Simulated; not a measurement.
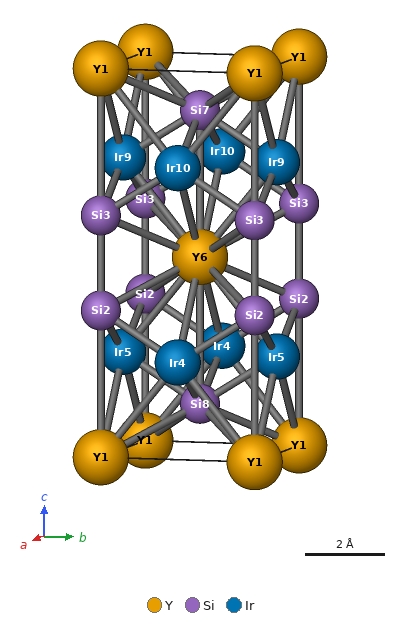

The input geometry (ball-and-stick view of the cell of the calculation, seen slightly off an axis; atoms are numbered from 1 in the order of the input).

**Single-point calculation, with input and output: YIr2Si2 (part 1 of 2)**

System: YIr2Si2 (I4/mmm, 10 atoms in the cell).
Method: DFT r2SCAN, scalar-relativistic, plane waves, PAW, spin-polarised.

The structure derives from an entry of the Crystallography Open Database. Figures and captions count atoms from 1; the log counts them from 0 in places.

**Log**
```
Engine: dft, aarch64-unknown-linux-gnu
Pseudopotentials: kind: paw
Pseudopotential: Y, paw, valence charge 11, recommended cutoff 500 eV (meta_gga), Y.paw
Pseudopotential: Si, paw, valence charge 4, recommended cutoff 500 eV (meta_gga), Si.paw
Pseudopotential: Ir, paw, valence charge 17, recommended cutoff 500 eV (meta_gga), Ir.paw
Functional definition: r2SCAN
  parameter k0 = 0.174
  parameter k1 = 0.065
  parameter a1 = 4.9479
  exchange = r2scan_x(k0 = k0, k1 = k1, a1 = a1)
  correlation = r2scan_c
Crystal: 10 atoms, lattice volume = 163.942 Å³
Basis set: ecut = 500 eV, 4229 PW (Γ), exchange–correlation on 120×120×300 points (64 copies of the dense FFT grid, shifted against one another)
Bands: 66, of which v1, the nominal top of the filled ones, is band 53 counted from 1 (52 counted from 0)
Symmetry: 16 space group operations
Space group: P42/mmc (ITA 131), of the structure as read, at distance tolerance 5.5e-5 Å
Magnetic group: BNS 131.446 (UNI 1106), of the structure as read, at distance tolerance 5.5e-5 Å
k-points: 45 of 256
Non-local potential: Y, projectors of the file, l = 0: 3, l = 1: 2, l = 2: 2, l = 3: 1
Non-local potential: Si, projectors of the file, l = 0: 2, l = 1: 2, l = 2: 2
Non-local potential: Ir, projectors of the file, l = 0: 3, l = 1: 2, l = 2: 2, l = 3: 1
PAW form: soft (Blöchl's): semilocal exchange-correlation on the pseudo side does not see the compensation charge
PAW frozen core: Y, regenerated for the run's functional (the file was generated under x = pbe(κ = 0.804, μ = 0.2195149727645171), c = pbe(β = 0.06672455060314922))
PAW frozen core: Si, regenerated for the run's functional (the file was generated under x = pbe(κ = 0.804, μ = 0.2195149727645171), c = pbe(β = 0.06672455060314922))
PAW frozen core: Ir, regenerated for the run's functional (the file was generated under x = pbe(κ = 0.804, μ = 0.2195149727645171), c = pbe(β = 0.06672455060314922))
PAW one-centre angular grid: Y, 590 points (default); XC on 160 Gauss nodes
PAW one-centre angular grid: Si, 302 points (default); XC on 160 Gauss nodes
PAW one-centre angular grid: Ir, 590 points (default); XC on 160 Gauss nodes
Initial density: superposition of atomic densities (chi_scale 0.1, normalization cell, long waves kept (reshape's long-wave potential 0.00 eV rms))
Starting moments: Σ|m| = 4 μB on 4 of 10 sites
Starting magnetic order: antiferromagnet; a translation exchanges its spin sublattices: spin-degenerate at every k-point
Initial wavefunctions: pseudopotential atomic-orbital guess
Functional: x = r2scan, c = r2scan; τ floored in thin density (d = 2e-4 eV/Å³)
the translation (0.5, 0.5, 0.5) carries every atom to within crystal.symmetry.tolerance of an atom of its element with the starting moment reversed, but both spin channels are solved: the dense FFT box has an odd point count along it
SCF iter   1: F=-58080.100097 eV  HF=-58081.958900 eV  |F-HF|=1.86e0  |Δ(HF+E_count)|=         —  Δρ=3.93e-2 (↑3.93e-2 ↓3.93e-2)  dr2=4.35e0  dr2_τ=1.92e-1  dr2_m=1.21e0  M=0.000 μB ∫|m|=1.089 μB  β_m=0.30  ethr=3.10e-3  ⟨swp⟩=5.7  Hψ=21857  notcnv=0  defer=63
preconditioner: auto → Kerker (q_TF=auto, 2.537 Å⁻¹)  [metal: Δε(μ)=0.019 eV  Ē_g=10.816 eV  σ=0.050 eV  W_gap=0.21  n_scr=56 (ndim 8)  ℏωp=24.3 eV  f_vac=0.000  D(μ)=4.80/eV (n_scr^D=38)]
spin=Collinear: Kerker preconditioning applied to the charge; magnetization (m = ρ↑ − ρ↓) channel mixes plain (no charge-response kernel on spin).
SCF iter   2: F=-58081.879583 eV  HF=-58082.076766 eV  |F-HF|=1.97e-1  |Δ(HF+E_count)|=   1.18e-1  Δρ=2.78e-2 (↑2.78e-2 ↓2.78e-2)  dr2=1.44e0  dr2_τ=2.92e-2  dr2_m=6.89e-1  M=-0.000 μB ∫|m|=0.888 μB  β_m=0.30  ethr=3.10e-3  ⟨swp⟩=2.0  Hψ=7678  notcnv=0  defer=656  κ⁻¹=1.0e0(r=1)
SCF iter   3: F=-58082.320392 eV  HF=-58082.139195 eV  |F-HF|=1.81e-1  |Δ(HF+E_count)|=   6.24e-2  Δρ=1.84e-2 (↑1.84e-2 ↓1.84e-2)  dr2=3.06e-1  dr2_τ=2.04e-2  dr2_m=4.00e-1  M=-0.000 μB ∫|m|=0.709 μB  β_m=0.30  ethr=1.36e-3  ⟨swp⟩=2.0  Hψ=8132  notcnv=0  defer=662  κ⁻¹=1.4e-2(r=2)
SCF iter   4: F=-58082.357278 eV  HF=-58082.260159 eV  |F-HF|=9.71e-2  |Δ(HF+E_count)|=   1.21e-1  Δρ=1.26e-2 (↑1.26e-2 ↓1.26e-2)  dr2=3.80e-2  dr2_τ=4.11e-3  dr2_m=2.29e-1  M=-0.000 μB ∫|m|=0.583 μB  β_m=0.30  ethr=2.89e-4  ⟨swp⟩=2.3  Hψ=7974  notcnv=0  defer=666  κ⁻¹=2.2e-3(r=3)
SCF iter   5: F=-58082.377408 eV  HF=-58082.314676 eV  |F-HF|=6.27e-2  |Δ(HF+E_count)|=   5.45e-2  Δρ=9.50e-3 (↑9.50e-3 ↓9.50e-3)  dr2=4.82e-3  dr2_τ=2.25e-3  dr2_m=1.34e-1  M=-0.000 μB ∫|m|=0.480 μB  β_m=0.30  ethr=3.58e-5  ⟨swp⟩=2.1  Hψ=8372  notcnv=0  defer=666  κ⁻¹=1.2e-4(r=4)
SCF iter   6: F=-58082.385264 eV  HF=-58082.348105 eV  |F-HF|=3.72e-2  |Δ(HF+E_count)|=   3.34e-2  Δρ=7.23e-3 (↑7.23e-3 ↓7.23e-3)  dr2=6.17e-4  dr2_τ=1.23e-3  dr2_m=7.85e-2  M=-0.000 μB ∫|m|=0.395 μB  β_m=0.30  ethr=4.55e-6  ⟨swp⟩=2.0  Hψ=10338  notcnv=0  defer=666  κ⁻¹=5.3e-6(r=5)
SCF iter   7: F=-58082.390103 eV  HF=-58082.367008 eV  |F-HF|=2.31e-2  |Δ(HF+E_count)|=   1.89e-2  Δρ=5.57e-3 (↑5.57e-3 ↓5.57e-3)  dr2=2.59e-4  dr2_τ=7.05e-4  dr2_m=4.66e-2  M=-0.000 μB ∫|m|=0.325 μB  β_m=0.30  ethr=5.82e-7  ⟨swp⟩=2.0  Hψ=8406  notcnv=0  defer=666
Mixer restart at iter 7: flushing history
spin-set hold released at iteration 7 (site moments contracting): the magnetisation degrees of freedom join the quasi-Newton model from the next iteration; the mixer history was flushed
SCF iter   8: F=-58082.393151 eV  HF=-58082.378716 eV  |F-HF|=1.44e-2  |Δ(HF+E_count)|=   1.17e-2  Δρ=4.31e-3 (↑4.31e-3 ↓4.31e-3)  dr2=1.51e-4  dr2_τ=4.01e-4  dr2_m=2.79e-2  M=-0.000 μB ∫|m|=0.268 μB  β_m=0.30  ethr=2.44e-7  ⟨swp⟩=2.1  Hψ=8287  notcnv=0  defer=666  κ⁻¹=1.0e0(r=1)
SCF iter   9: F=-58082.398876 eV  HF=-58082.398316 eV  |F-HF|=5.60e-4  |Δ(HF+E_count)|=   1.96e-2  Δρ=4.69e-4 (↑4.69e-4 ↓4.69e-4)  dr2=1.54e-5  dr2_τ=6.34e-6  dr2_m=3.26e-4  M=-0.000 μB ∫|m|=0.066 μB  β_m=0.30  ethr=1.43e-7  ⟨swp⟩=3.0  Hψ=13014  notcnv=0  defer=666  κ⁻¹=5.1e-4(r=2)
SCF iter  10: F=-58082.398792 eV  HF=-58082.398512 eV  |F-HF|=2.80e-4  |Δ(HF+E_count)|=   1.96e-4  Δρ=3.23e-4 (↑3.23e-4 ↓3.23e-4)  dr2=5.35e-6  dr2_τ=3.16e-6  dr2_m=1.55e-4  M=-0.000 μB ∫|m|=0.047 μB  β_m=0.30  ethr=1.45e-8  ⟨swp⟩=2.7  Hψ=11276  notcnv=0  defer=666  κ⁻¹=4.1e-4(r=3)
SCF iter  11: F=-58082.398974 eV  HF=-58082.398966 eV  |F-HF|=7.62e-6  |Δ(HF+E_count)|=   4.55e-4  Δρ=4.65e-5 (↑4.65e-5 ↓4.65e-5)  dr2=2.79e-6  dr2_τ=6.89e-8  dr2_m=2.83e-6  M=-0.000 μB ∫|m|=0.007 μB  β_m=0.30  ethr=5.05e-9  ⟨swp⟩=4.0  Hψ=16440  notcnv=0  defer=666  κ⁻¹=2.0e-5(r=4)
SCF iter  12: F=-58082.398981 eV  HF=-58082.398979 eV  |F-HF|=1.98e-6  |Δ(HF+E_count)|=   1.24e-5  Δρ=1.99e-5 (↑1.99e-5 ↓1.99e-5)  dr2=8.48e-8  dr2_τ=7.38e-9  dr2_m=5.69e-7  M=-0.000 μB ∫|m|=0.003 μB  β_m=0.30  ethr=9.43e-11  ⟨swp⟩=10.2  Hψ=31515  notcnv=0  κ⁻¹=9.4e-7(r=5)
SCF iter  13: F=-58082.398982 eV  HF=-58082.398981 eV  |F-HF|=4.03e-7  |Δ(HF+E_count)|=   2.43e-6  Δρ=8.81e-6 (↑8.81e-6 ↓8.81e-6)  dr2=5.46e-8  dr2_τ=3.02e-9  dr2_m=1.06e-7  M=-0.000 μB ∫|m|=0.001 μB  β_m=0.30  ethr=8.00e-11  ⟨swp⟩=5.2  Hψ=21377  notcnv=0  κ⁻¹=4.8e-7(r=6)
iter 14 did not close the SCF: its close was put off for a magnetic moment that had not settled (scf_convergence_deferred on its scf_iter line)
SCF iter  14: F=-58082.398982 eV  HF=-58082.398982 eV  |F-HF|=3.82e-8  |Δ(HF+E_count)|=   6.17e-7  Δρ=2.48e-6 (↑2.48e-6 ↓2.48e-6)  dr2=6.65e-9  dr2_τ=1.80e-10  dr2_m=7.76e-9  M=-0.000 μB ∫|m|=0.000 μB  β_m=0.30  ethr=5.15e-11  ⟨swp⟩=4.8  Hψ=20521  notcnv=0  κ⁻¹=1.4e-7(r=7)
iter 15 did not close the SCF: its close was put off for a magnetic moment that had not settled (scf_convergence_deferred on its scf_iter line)
SCF iter  15: F=-58082.398982 eV  HF=-58082.398982 eV  |F-HF|=2.04e-8  |Δ(HF+E_count)|=   3.00e-8  Δρ=1.85e-6 (↑1.85e-6 ↓1.85e-6)  dr2=4.06e-9  dr2_τ=9.43e-11  dr2_m=4.33e-9  M=-0.000 μB ∫|m|=0.000 μB  β_m=0.30  ethr=6.27e-12  ⟨swp⟩=1.0  Hψ=14652  notcnv=0  κ⁻¹=2.5e-8(r=8)
iter 16 did not close the SCF: its close was put off for a magnetic moment that had not settled (scf_convergence_deferred on its scf_iter line)
SCF iter  16: F=-58082.398982 eV  HF=-58082.398982 eV  |F-HF|=6.48e-10  |Δ(HF+E_count)|=   3.27e-8  Δρ=3.97e-7 (↑3.97e-7 ↓3.96e-7)  dr2=3.92e-10  dr2_τ=9.84e-12  dr2_m=1.34e-10  M=-0.000 μB ∫|m|=0.000 μB  β_m=0.30  ethr=3.83e-12  ⟨swp⟩=1.3  Hψ=19068  notcnv=0  κ⁻¹=2.6e-10(r=8)
SCF iter  17: F=-58082.398982 eV  HF=-58082.398982 eV  |F-HF|=2.55e-10  |Δ(HF+E_count)|=  6.55e-10  Δρ=2.19e-7 (↑2.18e-7 ↓2.19e-7)  dr2=1.06e-10  dr2_τ=2.57e-12  dr2_m=5.04e-11  M=-0.000 μB ∫|m|=0.000 μB  ethr=1.00e-12  ⟨swp⟩=1.0  Hψ=14452  notcnv=0
WARN: the starting moments were not kept: the SCF closed with an absolute magnetisation of 2.0e-5 μB, where they sum to 4 μB in size (4 sites). That is at most 0.1 of that sum. Measured as dr2_m measures the in/out step, that magnetisation stands 1.4e-11 eV from none, at or under the dr2_threshold of 1.0e-7 eV: it is no larger than a step whose dr2_m would equal this threshold. The system may hold no moment; this SCF shows only that its start led to no more than that. To try another start: raise the starting moments (crystal.atoms[].spin, magnetization.per_species, magnetization.initial_magnetization, or on a non-collinear deck that types none of these the spinor_matrix: blocks that start its atoms; where the total moment is fixed, keep their sum and leave initial_magnetization as it is; typed ones take the place of any that the run laid by itself, positive ones on a crystal's lanthanoids without a Hubbard term where scf.initial_density.shell_occupations: [] is typed) or, if the notice of its spin-set hold's release reads "site moments contracting" or "site moments show no strong build", lengthen the hold (scf.mixing.spin_hold: { on: { confirm: 4 } }). Each may lead to a state that holds a moment. A second SCF, from the converged charge density, with the starting moments and any scf.initial_density.shell_occupations laid on it anew, would have followed, and was not run: the deck does not ask for one (magnetization.retry_lost_moments is false, the default). To let it run, set magnetization.retry_lost_moments: true and run the deck again, where that key's refused combinations let it; where memory then withholds it, that run's warning says so.
SCF 1 converged in 17 iterations: F = -58082.398982 eV  dr2 = 1.06e-10
  greatest PAW one-centre occupation: 1.001 electrons in one spin orbital (limit 2), on the Ir atom at site 9 (counted from 0), in its partial waves of l = 1
```

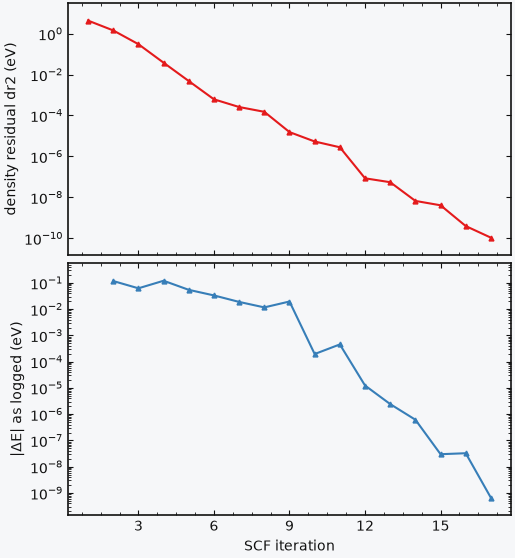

Convergence of the self-consistent field: density residual dr2 and size of the energy change against the SCF iteration. The residual falls at every step.

```
this state was not tested for a lower state beside it, because the mixer in use, unlike msr1, does not test its closes by its own steps (another_mixer; see scf.mixing.algorithm and scf.lower_state_search)
SCF converged after 17 iterations
Magnetization: -0.0000 μB (53.0000 up, 53.0000 down)
Absolute magnetization: 0.0000 μB (∫|ρ↑−ρ↓|, with the PAW one-centre terms)
Spin contamination: 0.0000 ħ² per cell (⟨S²⟩ above its minimum at these occupations)
Per-site moments (μB) at R_I (Å): [(-4.756774910436332e-9, 1.2869605928867385), (-4.020943400128993e-10, 0.987813853982962), (-4.0209434388867176e-10, 0.9878138539829622), (-2.9302771903295605e-7, 0.9878138539829616), (2.849827438864156e-7, 0.9878138539829616), (-4.756774700339948e-9, 1.2869605928867385), (-4.020944219405546e-10, 0.987813853982962), (-4.020944263817885e-10, 0.9878138539829616), (2.849827439544149e-7, 0.987813853982962), (-2.930277190043017e-7, 0.987813853982962)]
Free energy (F): -58082.398982 eV
Harris-Foulkes:  -58082.398982 eV  (|F-HF|=2.55e-10)
Internal energy: -58082.392028 eV  (E = F + TS)
E sigma→0 (E₀):  -58082.395505 eV
Entropy (-TS):   -0.006954 eV (-0.695 meV/atom)
Fermi energy:    16.447450 eV
```

Timing: the r2SCAN single point behind this (10 atoms in its input) took 76 s (wall time) on 4 threads of Arm Neoverse V1, with a peak memory of 1.5 GiB. The command was `dft run input.yaml --threads 4 --pin off --max-ram 10240MiB --backend cpu --events-out ev --progress --plain --runs-dir out`. The host was shared, so the time is rough. The program was a development build.
